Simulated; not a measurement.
# Phonon dispersion of BAs by LDA and PBE

BAs (space group F4̄3m, No. 216). Each set was computed at the lattice constants that its functional gives at zero pressure. Both runs share their settings: phonons by linear response on a 4 × 4 × 4 mesh of wavevectors (a plane-wave cutoff of 420 eV and 12 × 12 × 12 k-points).

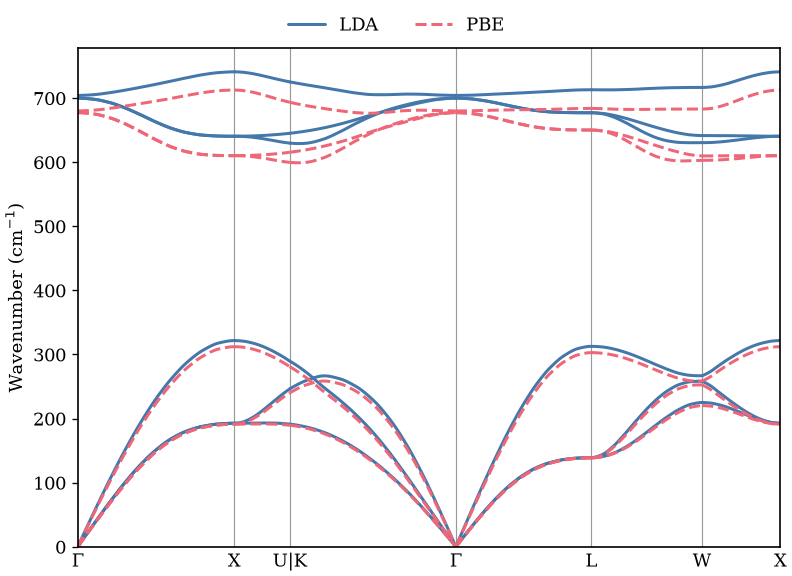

| functional | lattice constants | highest frequency on the path |
| --- | --- | --- |
| LDA | a = 4.732 Å | 741 cm⁻¹ |
| PBE | a = 4.809 Å | 713 cm⁻¹ |

The larger the cell, the lower the top of the spectrum: from LDA to PBE the volume grows by 5.0 % and the highest frequency falls by 3.8 %. At X the lowest branch lies at 193 cm⁻¹ (LDA) and 191 cm⁻¹ (PBE).

What the underlying runs cost (DFPT phonons, BAs, 2 atoms, k-mesh 12×12×12, cutoff 420 eV, q-mesh 4×4×4), on shared hosts:

| level | hardware | wall time |
| --- | --- | --- |
| LDA | 4 threads of Arm Neoverse V2 | 1.7 min |
| PBE | 4 threads of AMD EPYC 7R43 (Zen 3) | 2.2 min |
